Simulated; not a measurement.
# Charge state −1 of Tl_Zn in ZnS (F-43m)

How does the lattice of ZnS (F-43m) respond to Tl_Zn at charge −1, and which states lie at the filling edge? The model is a cell of 54 host atoms with 1 Zn taken out and 1 Tl put in.

Method: plane-wave PAW DFT, r2SCAN; relaxation and single points of a defect supercell at fixed charge in a uniform background.

## 1. The starting structure

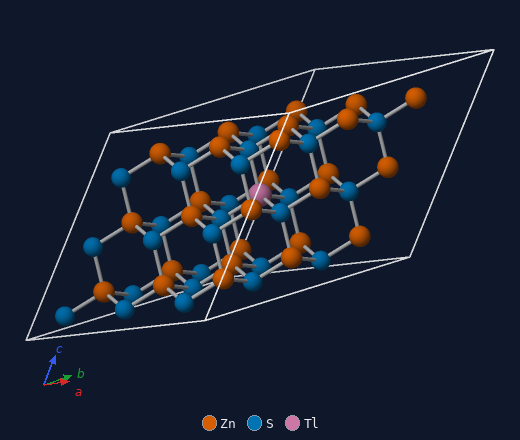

Start, viewed from a free direction; zinc orange, sulfur blue, thallium pink.

The cell holds 54 atoms: 26 Zn, 27 S and 1 Tl. Cell: a = 11.435 Å, b = 11.435 Å, c = 11.435 Å, α = 60.0°, β = 60.0°, γ = 60.0°. It derives from ZnS (space group F-43m). Nearest the centre at fractional (0.667, 0.333, 0.667): Tl47 at 0.00 Å, S22 at 2.33 Å, S40 at 2.33 Å, S24 at 2.33 Å, S28 at 2.33 Å, Zn43 at 3.81 Å, Zn35 at 3.81 Å, Zn11 at 3.81 Å. The cell carries charge −1.

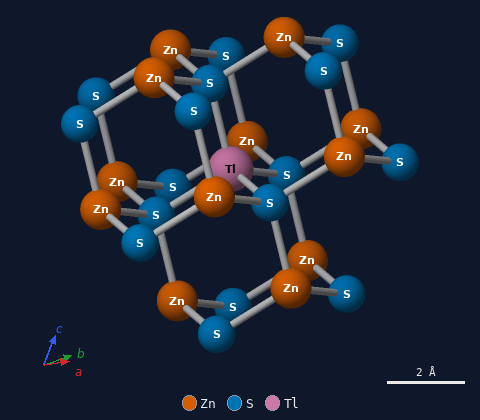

The atoms within 5 Å of the centre.

The host's dielectric constants go in as inputs: 6.09 for the electrons alone, 9.21 with the ions, computed on the host (DFPT, PBEsol, on the r2SCAN cell), and a cell off the functional's own equilibrium shifts the ionic part.

The cell's shortest repeat is 11.4 Å.

## 2. Relaxing the atoms, r2SCAN

Each atom starts 0.05 Å or so off its site in a random direction: a symmetric start keeps its symmetry, and would miss off-centre moves and Jahn–Teller distortions. Forces are taken at one point at (¼, ¼, ¼). The cell holds 1 electron more than the neutral one, with a uniform background that keeps it neutral on the whole.

File qm1.relax/input.yaml:

```yaml
crystal:
  lattice:
    - [0.0, 8.08548368, 8.08548368]
    - [8.08548368, 0.0, 8.08548368]
    - [8.08548368, 8.08548368, 0.0]
  atoms:
    - { symbol: Zn, position: [0.0, 0.0, 0.0] }
    - { symbol: S, position: [0.25, 0.25, 0.25] }
    - { symbol: Zn, position: [0.0, 0.0, 0.33333333] }
    - { symbol: S, position: [0.25, 0.25, 0.58333333] }
    - { symbol: Zn, position: [0.0, 0.0, 0.66666667] }
    - { symbol: S, position: [0.25, 0.25, 0.91666667] }
    - { symbol: Zn, position: [0.0, 0.33333333, 0.0] }
    - { symbol: S, position: [0.25, 0.58333333, 0.25] }
    - { symbol: Zn, position: [0.0, 0.33333333, 0.33333333] }
    - { symbol: S, position: [0.25, 0.58333333, 0.58333333] }
    - { symbol: Zn, position: [0.0, 0.33333333, 0.66666667] }
    - { symbol: S, position: [0.25, 0.58333333, 0.91666667] }
    - { symbol: Zn, position: [0.0, 0.66666667, 0.0] }
    - { symbol: S, position: [0.25, 0.91666667, 0.25] }
    - { symbol: Zn, position: [0.0, 0.66666667, 0.33333333] }
    - { symbol: S, position: [0.25, 0.91666667, 0.58333333] }
    - { symbol: Zn, position: [0.0, 0.66666667, 0.66666667] }
    - { symbol: S, position: [0.25, 0.91666667, 0.91666667] }
    - { symbol: Zn, position: [0.33333333, 0.0, 0.0] }
    - { symbol: S, position: [0.58333333, 0.25, 0.25] }
    - { symbol: Zn, position: [0.33333333, 0.0, 0.33333333] }
    - { symbol: S, position: [0.58333333, 0.25, 0.58333333] }
    - { symbol: Zn, position: [0.33333333, 0.0, 0.66666667] }
    - { symbol: S, position: [0.58333333, 0.25, 0.91666667] }
    - { symbol: Zn, position: [0.33333333, 0.33333333, 0.0] }
    - { symbol: S, position: [0.58333333, 0.58333333, 0.25] }
    - { symbol: Zn, position: [0.33333333, 0.33333333, 0.33333333] }
    - { symbol: S, position: [0.58333333, 0.58333333, 0.58333333] }
    - { symbol: Zn, position: [0.33333333, 0.33333333, 0.66666667] }
    - { symbol: S, position: [0.58333333, 0.58333333, 0.91666667] }
    - { symbol: Zn, position: [0.33333333, 0.66666667, 0.0] }
    - { symbol: S, position: [0.58333333, 0.91666667, 0.25] }
    - { symbol: Zn, position: [0.33333333, 0.66666667, 0.33333333] }
    - { symbol: S, position: [0.58333333, 0.91666667, 0.58333333] }
    - { symbol: Zn, position: [0.33333333, 0.66666667, 0.66666667] }
    - { symbol: S, position: [0.58333333, 0.91666667, 0.91666667] }
    - { symbol: Zn, position: [0.66666667, 0.0, 0.0] }
    - { symbol: S, position: [0.91666667, 0.25, 0.25] }
    - { symbol: Zn, position: [0.66666667, 0.0, 0.33333333] }
    - { symbol: S, position: [0.91666667, 0.25, 0.58333333] }
    - { symbol: Zn, position: [0.66666667, 0.0, 0.66666667] }
    - { symbol: S, position: [0.91666667, 0.25, 0.91666667] }
    - { symbol: Zn, position: [0.66666667, 0.33333333, 0.0] }
    - { symbol: S, position: [0.91666667, 0.58333333, 0.25] }
    - { symbol: Zn, position: [0.66666667, 0.33333333, 0.33333333] }
    - { symbol: S, position: [0.91666667, 0.58333333, 0.58333333] }
    - { symbol: Tl, position: [0.66666667, 0.33333333, 0.66666667] }
    - { symbol: S, position: [0.91666667, 0.58333333, 0.91666667] }
    - { symbol: Zn, position: [0.66666667, 0.66666667, 0.0] }
    - { symbol: S, position: [0.91666667, 0.91666667, 0.25] }
    - { symbol: Zn, position: [0.66666667, 0.66666667, 0.33333333] }
    - { symbol: S, position: [0.91666667, 0.91666667, 0.58333333] }
    - { symbol: Zn, position: [0.66666667, 0.66666667, 0.66666667] }
    - { symbol: S, position: [0.91666667, 0.91666667, 0.91666667] }
  host:
    repeats: [3, 3, 3]
    atoms:
      - { symbol: Zn, position: [0.0, 0.0, 0.0] }
      - { symbol: S, position: [0.75, 0.75, 0.75] }
total_charge: -1
basis:
  ecutwfc: 500
  xc_grid: 2
hamiltonian:
  xc: r2scan
  pseudopotentials: { kind: paw, paw: { folder: soft_1 } }
kpoints:
  mp_grid: { grid: [1, 1, 1], shift: [0.25, 0.25, 0.25] }
scf:
  occupations: { method: fixed }
  max_iter: 60
output:
  forces: true
  charged_corrections:
    epsilon: 6.09
    static_epsilon: 9.21
    defect_position: [0.666667, 0.333333, 0.666667]
relax:
  f_tol: 0.02
  max_steps: 80
  random_displacement: { amplitude: 0.05, seed: 2328 }
checkpoint:
  write: "../qm1.relax.run"
  compress: false
  write_wavefunctions: true
  write_every: 100000
```

The run is started by

```console
> dft run input.yaml --threads 4 --pin off --max-ram 15073MiB --backend cpu --events-out ev --progress --plain --runs-dir out
```

Numbers of over 12 decimals in the logs are rounded to 6 here.

The program printed:

```text
[... repeated set-up lines and file paths are left out, and long positions are rounded to six places ...]
Engine: dft, aarch64-unknown-linux-gnu
Pseudopotentials: kind: paw
Pseudopotential: Zn, paw, valence charge 12, recommended cutoff 500 eV (meta_gga), soft_1/Zn.paw
Pseudopotential: S, paw, valence charge 6, recommended cutoff 500 eV (meta_gga), soft_1/S.paw
Pseudopotential: Tl, paw, valence charge 13, recommended cutoff 500 eV (meta_gga), soft_1/Tl.paw
Functional definition: r2SCAN
  parameter k0 = 0.174
  parameter k1 = 0.065
  parameter a1 = 4.9479
  exchange = r2scan_x(k0 = k0, k1 = k1, a1 = a1)
  correlation = r2scan_c
Crystal: 54 atoms, lattice volume = 1057.178 Å³
Basis set: ecut = 500 eV, 26813 PW (Γ), exchange–correlation on 180×180×180 points (8 copies of the dense FFT grid, shifted against one another)
Bands: 298, of which v1, the nominal top of the filled ones, is band 244 counted from 1 (243 counted from 0)
Symmetry: 1 space group operations
k-points: 1
Non-local potential: Zn, projectors of the file, l = 0: 2, l = 1: 2, l = 2: 3, l = 3: 1
Non-local potential: S, projectors of the file, l = 0: 2, l = 1: 2, l = 2: 1
Non-local potential: Tl, projectors of the file, l = 0: 2, l = 1: 2, l = 2: 2, l = 3: 1
PAW form: soft (Blöchl's): semilocal exchange-correlation on the pseudo side does not see the compensation charge
PAW frozen core: Zn, regenerated for the run's functional (the file was generated under x = pbe(κ = 0.804, μ = 0.219515), c = pbe(β = 0.066725))
PAW frozen core: S, regenerated for the run's functional (the file was generated under x = pbe(κ = 0.804, μ = 0.219515), c = pbe(β = 0.066725))
PAW frozen core: Tl, regenerated for the run's functional (the file was generated under x = pbe(κ = 0.804, μ = 0.219515), c = pbe(β = 0.066725))
PAW one-centre angular grid: Zn, 590 points (default); XC on 160 Gauss nodes
PAW one-centre angular grid: S, 302 points (default); XC on 160 Gauss nodes
PAW one-centre angular grid: Tl, 590 points (default); XC on 160 Gauss nodes
Initial density: superposition of atomic densities (chi_scale 0.1, normalization cell, long waves kept (reshape's long-wave potential 0.05 eV rms))
Initial wavefunctions: pseudopotential atomic-orbital guess
Functional: x = r2scan, c = r2scan; τ floored in thin density (d = 2e-4 eV/Å³)
iter 1 solved again at ethr=2.66e-3 eV; its pass at ethr=3.10e-3 eV (dr2=1.30e1 eV) is discarded
SCF iter   1: F=—  HF=-122421.622642 eV  |F-HF|=—  |Δ(HF+E_count)|=         —  Δρ=4.46e-2  dr2=1.31e1  dr2_τ=4.85e-1  ethr=2.66e-3  ⟨swp⟩=1.0  Hψ=1421  notcnv=0  defer=48
preconditioner: auto → Resta (q_TF=auto, 2.398 Å⁻¹)  ε∞=5.5  [insulator: Δε(μ)=0.700 eV  Ē_g=11.852 eV  n_scr=258 (ndim 8)  ℏωp=25.2 eV  f_vac=0.000  ε∞_Penn≈5.5]
SCF iter   2: F=—  HF=-122421.039776 eV  |F-HF|=—  |Δ(HF+E_count)|=   5.83e-1  Δρ=1.83e-2  dr2=2.89e0  dr2_τ=3.36e-2  ethr=2.66e-3  ⟨swp⟩=2.0  Hψ=467  notcnv=0  defer=50
SCF iter   3: F=—  HF=-122421.350828 eV  |F-HF|=—  |Δ(HF+E_count)|=   3.11e-1  Δρ=1.22e-2  dr2=9.30e-1  dr2_τ=1.20e-2  ethr=5.92e-4  ⟨swp⟩=2.0  Hψ=466  notcnv=0  defer=51
SCF iter   4: F=—  HF=-122421.201269 eV  |F-HF|=—  |Δ(HF+E_count)|=   1.50e-1  Δρ=2.89e-3  dr2=6.20e-2  dr2_τ=1.22e-3  ethr=1.91e-4  ⟨swp⟩=2.0  Hψ=544  notcnv=0  defer=51
SCF iter   5: F=—  HF=-122421.217265 eV  |F-HF|=—  |Δ(HF+E_count)|=   1.60e-2  Δρ=7.54e-4  dr2=7.68e-3  dr2_τ=2.51e-4  ethr=1.27e-5  ⟨swp⟩=3.0  Hψ=470  notcnv=0  defer=52
SCF iter   6: F=—  HF=-122421.218872 eV  |F-HF|=—  |Δ(HF+E_count)|=   1.61e-3  Δρ=2.55e-4  dr2=5.62e-4  dr2_τ=2.43e-5  ethr=1.57e-6  ⟨swp⟩=2.0  Hψ=544  notcnv=0  defer=52
SCF iter   7: F=—  HF=-122421.219017 eV  |F-HF|=—  |Δ(HF+E_count)|=   1.45e-4  Δρ=1.72e-4  dr2=2.02e-4  dr2_τ=1.89e-6  ethr=1.15e-7  ⟨swp⟩=2.0  Hψ=467  notcnv=0  defer=52
SCF iter   8: F=—  HF=-122421.218994 eV  |F-HF|=—  |Δ(HF+E_count)|=   2.24e-5  Δρ=9.81e-5  dr2=6.36e-5  dr2_τ=1.26e-6  ethr=4.13e-8  ⟨swp⟩=2.0  Hψ=462  notcnv=0  defer=52
SCF iter   9: F=-122421.218967 eV  HF=-122421.218972 eV  |F-HF|=5.27e-6  |Δ(HF+E_count)|=   2.23e-5  Δρ=3.18e-5  dr2=5.95e-6  dr2_τ=3.40e-8  ethr=2.05e-9  ⟨swp⟩=3.0  Hψ=1252  notcnv=0
SCF 1 converged in 9 iterations: F = -122421.218967 eV  dr2 = 5.95e-6
  greatest PAW one-centre occupation: 0.983 electrons in one spin orbital (limit 2), on the Zn atom at site 6 (counted from 0), in its partial waves of l = 2
relax step   1: F+E_penalty+E_count = -122421.21896695 eV  Δ(F+E_penalty+E_count) = +0.000e0 eV  max|allowed force component| = 2.826e0 eV/Å  Δτ_max = 0.0000 Å  (9 SCF iters, dr2 threshold 1.00e-5 eV, accepted)
[... the SCF cycles and remarks between the steps are left out from here to the last step ...]
relax step   2: F+E_penalty+E_count = -122423.51987360 eV  Δ(F+E_penalty+E_count) = -2.301e0 eV  max|allowed force component| = 1.398e0 eV/Å  Δτ_max = 0.1950 Å  (7 SCF iters, dr2 threshold 1.00e-4 eV, accepted)
relax step   3: F+E_penalty+E_count = -122424.72774908 eV  Δ(F+E_penalty+E_count) = -1.208e0 eV  max|allowed force component| = 4.130e-1 eV/Å  Δτ_max = 0.1973 Å  (6 SCF iters, dr2 threshold 1.00e-4 eV, accepted)
relax step   4: F+E_penalty+E_count = -122424.82643651 eV  Δ(F+E_penalty+E_count) = -9.869e-2 eV  max|allowed force component| = 1.591e-1 eV/Å  Δτ_max = 0.1091 Å  (6 SCF iters, dr2 threshold 1.49e-5 eV, accepted)
relax step   5: F+E_penalty+E_count = -122424.84335027 eV  Δ(F+E_penalty+E_count) = -1.691e-2 eV  max|allowed force component| = 4.395e-2 eV/Å  Δτ_max = 0.0301 Å  (6 SCF iters, dr2 threshold 2.21e-6 eV, accepted)
relax step   6: F+E_penalty+E_count = -122424.84500448 eV  Δ(F+E_penalty+E_count) = -1.654e-3 eV  max|allowed force component| = 4.273e-2 eV/Å  Δτ_max = 0.0182 Å  (7 SCF iters, accepted)
relax step   7: F+E_penalty+E_count = -122424.85031929 eV  Δ(F+E_penalty+E_count) = -5.315e-3 eV  max|allowed force component| = 4.477e-2 eV/Å  Δτ_max = 0.0559 Å  (8 SCF iters, accepted)
relax step   8: F+E_penalty+E_count = -122424.87558335 eV  Δ(F+E_penalty+E_count) = -2.526e-2 eV  max|allowed force component| = 1.163e-1 eV/Å  Δτ_max = 0.1958 Å  (7 SCF iters, dr2 threshold 1.89e-6 eV, accepted)
relax step   9: F+E_penalty+E_count = -122424.90813910 eV  Δ(F+E_penalty+E_count) = -3.256e-2 eV  max|allowed force component| = 1.742e-1 eV/Å  Δτ_max = 0.1961 Å  (7 SCF iters, dr2 threshold 1.35e-5 eV, accepted)
relax step  10: F+E_penalty+E_count = -122424.94026607 eV  Δ(F+E_penalty+E_count) = -3.213e-2 eV  max|allowed force component| = 1.147e-1 eV/Å  Δτ_max = 0.1919 Å  (6 SCF iters, dr2 threshold 3.04e-5 eV, accepted)
relax step  11: F+E_penalty+E_count = -122424.95857330 eV  Δ(F+E_penalty+E_count) = -1.831e-2 eV  max|allowed force component| = 1.096e-1 eV/Å  Δτ_max = 0.2000 Å  (7 SCF iters, dr2 threshold 5.70e-6 eV, accepted)
relax step  12: F+E_penalty+E_count = -122424.96295257 eV  Δ(F+E_penalty+E_count) = -4.379e-3 eV  max|allowed force component| = 4.837e-2 eV/Å  Δτ_max = 0.0276 Å  (6 SCF iters, dr2 threshold 5.20e-6 eV, accepted)
relax step  13: F+E_penalty+E_count = -122424.96464708 eV  Δ(F+E_penalty+E_count) = -1.695e-3 eV  max|allowed force component| = 4.784e-3 eV/Å  Δτ_max = 0.0130 Å  (6 SCF iters, dr2 threshold 4.56e-7 eV, accepted)
iter 1 solved again at ethr=3.54e-11 eV; its pass at ethr=3.10e-3 eV (dr2=1.73e-7 eV) is discarded
SCF iter   1: F=—  HF=-122424.964647 eV  |F-HF|=—  |Δ(HF+E_count)|=         —  Δρ=3.54e-6  dr2=1.73e-7  dr2_τ=4.75e-9  ethr=3.54e-11  ⟨swp⟩=1.0  Hψ=757  notcnv=0  defer=45
SCF iter   2: F=-122424.964647 eV  HF=-122424.964647 eV  |F-HF|=6.93e-9  |Δ(HF+E_count)|=   2.39e-8  Δρ=2.06e-6  dr2=7.88e-8  dr2_τ=8.01e-10  ethr=2.05e-11  ⟨swp⟩=2.0  Hψ=1019  notcnv=0
SCF 14 converged in 2 iterations: F = -122424.964647 eV  dr2 = 7.88e-8
relax step  14: F+E_penalty+E_count = -122424.96464710 eV  Δ(F+E_penalty+E_count) = -2.771e-8 eV  max|allowed force component| = 4.778e-3 eV/Å  Δτ_max = 0.0000 Å  (2 SCF iters, accepted)
NSCF: frozen V_eff on 1 k-points
the band table was solved once a step of the walk had ended and its energy, with any forces and stress, was formed, with the checks that follow a solve (1300 applications of the Hamiltonian). They found nothing against the state; [...]
iter 1 solved again at ethr=1.61e-11 eV; its pass at ethr=3.10e-3 eV (dr2=7.87e-8 eV) is discarded
SCF iter   1: F=—  HF=-122424.964647 eV  |F-HF|=—  |Δ(HF+E_count)|=         —  Δρ=2.06e-6  dr2=7.87e-8  dr2_τ=8.03e-10  ethr=1.61e-11  ⟨swp⟩=1.0  Hψ=828  notcnv=0
SCF iter   2: F=-122424.964647 eV  HF=-122424.964647 eV  |F-HF|=3.45e-9  |Δ(HF+E_count)|=   1.16e-8  Δρ=1.44e-6  dr2=4.09e-8  dr2_τ=3.62e-10  ethr=1.61e-11  ⟨swp⟩=3.0  Hψ=781  notcnv=0
SCF 15 converged in 2 iterations: F = -122424.964647 eV  dr2 = 4.09e-8
NSCF: frozen V_eff on 1 k-points
the band table was solved once a step of the walk had ended and its energy, with any forces and stress, was formed, with the checks that follow a solve (906 applications of the Hamiltonian). They found nothing against the state; [...]
SCF converged after 2 iterations
Free energy (F): -122424.964647 eV
Harris-Foulkes:  -122424.964647 eV  (|F-HF|=3.45e-9)
Internal energy: -122424.964647 eV  (E = F + TS)
E sigma→0 (E₀):  -122424.964647 eV
Fermi energy:    7.130582 eV
--- Per-component energies (eV) ---
  E_band       = 10.875159
  E_kinetic    = 6956.123706
  E_local      = -60079.323767  (includes V_loc(G=0)·N_el)
  E_nonlocal   = 22737.879617
  E_hartree    = 22986.622494
  E_xc         = -4279.009032
  E_vxc        = -3901.086926  (∫ρ·V_xc dr)
  E_paw        = -76698.828620  (= ΣΔE_a)
  E_vpaw       = -11867.993692  (= ΣTr[D̂ρ^β])
  E_aug_tail   = 0.001836  (compensation charges beyond the density's cutoff)
  E_vtau       = 192.029676  (kinetic-family band-sum trace: ∫τ·v_τ [+ j·A + Jᵃ·Aᵃ] dr)
  E_ewald      = -34041.758695
  E_core_change = -6.672186  (= ΣΔE_core)
  E_smearing   = -0.000000  (= −TS)
  E_closure    = -0.000000  (closes the sum)
  E_deformation_potential = -12.126399  (in the stress; not in F)
  Σ components = -122424.964647   (vs F -122424.964647, Δ=0.00e0)
--- Forces (eV/Å), atoms counted from 1 ---
  atom   1  Zn    -0.00282792    -0.00115157    -0.00094635
  atom   2  S      0.00360915    -0.00240662     0.00189126
  [... 8 atoms left out ...]
  atom  11  Zn    -0.00184160     0.00014286     0.00110609
  [... 10 atoms left out ...]
  atom  22  S     -0.00227406    -0.00290102    -0.00112681
  [... 1 atom left out ...]
  atom  24  S      0.00220853    -0.00019125     0.00393652
  atom  25  Zn    -0.00046575     0.00121245    -0.00107472
  [... 2 atoms left out ...]
  atom  28  S      0.00118742     0.00005847     0.00036425
  [... 6 atoms left out ...]
  atom  35  Zn    -0.00071595    -0.00116166    -0.00087578
  [... 4 atoms left out ...]
  atom  40  S     -0.00072331     0.00010350     0.00038479
  [... 2 atoms left out ...]
  atom  43  Zn    -0.00148106    -0.00123617    -0.00043926
  [... 3 atoms left out ...]
  atom  47  Tl    -0.00189432    -0.00044308    -0.00045488
  [... 5 atoms left out ...]
  atom  53  Zn    -0.00070038    -0.00057105     0.00116201
  [... 1 atom left out ...]
  max |Σ_I F_I| component: 7.58e-4 eV/Å
--- Charged-cell corrections in eV (Makov–Payne, q = -1.000 e, ε = 9.210) ---
  F (periodic)     = -122424.964647  (uncorrected; the corrections below are reported, never added to it)
  E_corr1          = +0.221642  (monopole, q²α_M/2εL)
  F Makov-Payne    = -122424.743005  (F + E_corr1; no measured alignment; for a localised charge, not one spread in a band: unchecked)
  no potential alignment in this run, which stands beside a crystal: run the host's input off dft write-host-input, and read the two finished runs by dft place-levels (neither reads a slab, a wire or a sheet, whose cell leaves a vacuum)
--- Band table (eV) ---
  k-point 0: bands = ["-7.9462", "-7.5612", "-7.3638", "-7.3636", [... 290 left out ...] "12.9461", "12.9468", "13.0500", "13.0501"]
--- Relaxed structure (14 steps of the walk, 14 accepted, 0 SCFs on fresh bases) ---
  F+E_penalty+E_count = -122424.96464710 eV   max|allowed force component| = 4.778e-3 eV/Å
  atoms:
    - { symbol: Zn, position: [-0.001890, -0.001830, -0.002168] }
    - { symbol: S, position: [0.250038, 0.250429, 0.249820] }
    [... 8 atoms left out ...]
    - { symbol: Zn, position: [0.010958, 0.328440, 0.661378] }
    [... 10 atoms left out ...]
    - { symbol: S, position: [0.591659, 0.258410, 0.591366] }
    [... 1 atom left out ...]
    - { symbol: S, position: [0.559731, 0.226481, 0.973336] }
    - { symbol: Zn, position: [0.324279, 0.331659, 0.003665] }
    [... 2 atoms left out ...]
    - { symbol: S, position: [0.559917, 0.640043, 0.559528] }
    [... 6 atoms left out ...]
    - { symbol: Zn, position: [0.324373, 0.670808, 0.664425] }
    [... 4 atoms left out ...]
    - { symbol: S, position: [0.973133, 0.226754, 0.559618] }
    [... 2 atoms left out ...]
    - { symbol: Zn, position: [0.661615, 0.328427, 0.010732] }
    [... 3 atoms left out ...]
    - { symbol: Tl, position: [0.698134, 0.365063, 0.698289] }
    [... 5 atoms left out ...]
    - { symbol: Zn, position: [0.661598, 0.677812, 0.661346] }
    [... 1 atom left out ...]
```

The job ended after 6.4 min (4 threads of Arm Neoverse V1, shared host; peak memory 2.9 GiB; 24 min of CPU time).

The steps of the relaxation:

```
step  energy less that of the first step (eV)  largest force component (eV/Å)
   1                                   0.0000                          2.8257
   2                                  -2.3009                          1.3982
   3                                  -3.5088                          0.4130
   4                                  -3.6075                          0.1591
   5                                  -3.6244                          0.0440
   6                                  -3.6260                          0.0427
   7                                  -3.6314                          0.0448
   8                                  -3.6566                          0.1163
   9                                  -3.6892                          0.1742
  10                                  -3.7213                          0.1147
  11                                  -3.7396                          0.1096
  12                                  -3.7440                          0.0484
  13                                  -3.7457                          0.0048
  14                                  -3.7457                          0.0048
```

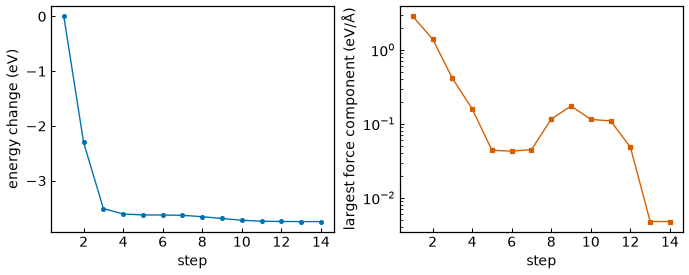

Energy and largest force along the relaxation.

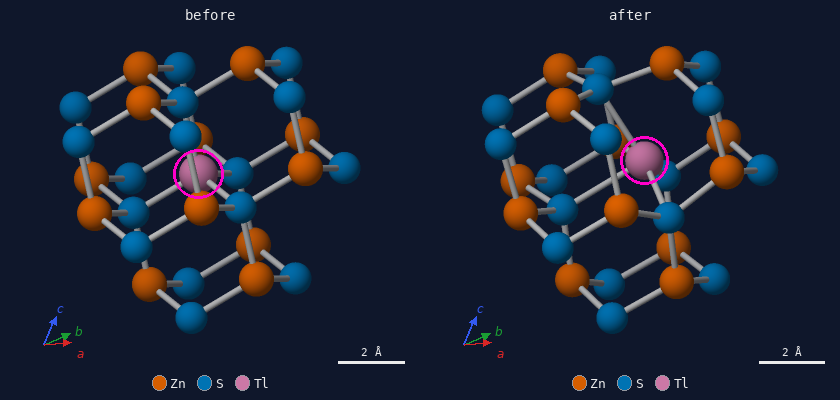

Before and after: the atoms that start within 5 Å of the centre. Tl47, which moves most, is ringed if it is among them.

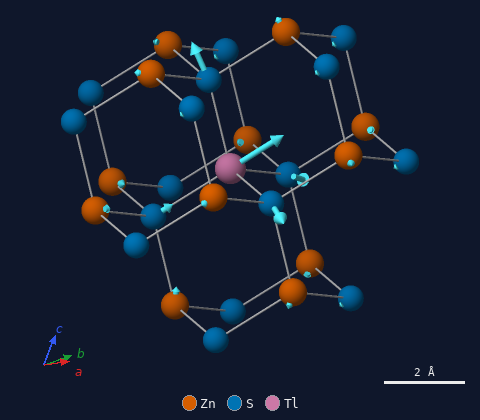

Displacements in the relaxation from the typed sites near the centre, exaggerated, the mean shift taken out; the longest in the cell stands for 0.88 Å.

The atoms that moved most (Å, from the sites as typed, ahead of the random displacement, the mean shift of all atoms taken out):

```
atom      dx      dy      dz  length
Tl47   0.510   0.509   0.506   0.881
 S24   0.266   0.266  -0.386   0.539
 S28   0.264  -0.383   0.264   0.535
 S40  -0.382   0.264   0.264   0.534
 S22   0.131   0.131   0.131   0.226
Zn29  -0.039   0.087   0.087   0.129
Zn45   0.087   0.087  -0.039   0.129
Zn41   0.087  -0.038   0.087   0.129
```

The largest force component ends at 0.0048 eV/Å, within the tolerance of 0.02 eV/Å. The energy fell by 3.75 eV, counted from the randomly displaced start.

Neighbours of Tl47 at the end:

```
atom  distance (Å)
 S28         2.730
 S40         2.730
 S24         2.730
 S22         2.988
Zn43         3.209
Zn53         3.211
Zn11         3.212
 S30         3.672
 S42         3.673
 S46         3.675
```

(Part 1 of 2 ends here.)

[Logs are printed without paths, hosts, clocks, repeated set-up lines and the standing remarks that a program may print on its own settings, such as how far it seeks lower states.]

[Hosts, paths, dates, database ids (printed as entryN), source tags and the programs' standing remarks are cut or masked in the printed files.]

[A defect's name tells the site on which it was built; relaxed atoms can leave that site.]

[For some hosts the program warned that the k-mesh of the response run may be too coarse for force constants and the static dielectric constant; such warnings are not shown here.]
